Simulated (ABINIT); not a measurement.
# Band structure of CH₄

CH₄, cubic, space group I4̄3m (No. 217); a = 4.958 Å. The plot shows bands calculated in ABINIT with the LDA functional (a plane-wave cutoff of 1007 eV). Dots are the computed points. Zero is the top of the valence band.

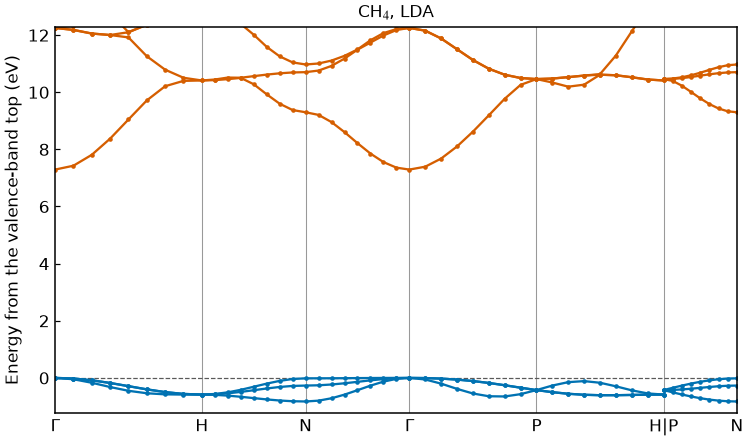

**Where on the path does the valence band peak?** At Γ.

**Where does the lowest empty state lie?** At Γ.

**Is the gap on this path direct, and how large is it?** Direct, 7.29 eV.

LDA as a rule gives too small a gap, so the measured one is probably larger. The run says nothing on whether this crystal structure is the stable one.

Measured cost of this study's runs, whether or not they are used above (ABINIT, LDA, H4C, 5 atoms, cutoff 37 Ha), all on 1 thread of Arm Neoverse V2, shared host:

| run | k-mesh | wall time |
| --- | --- | --- |
| SCF | 6×6×6 | 19 s |
| bands | – | 26 s |

Each time is that of one step. Some steps read the files of earlier runs, which need not all be listed here.
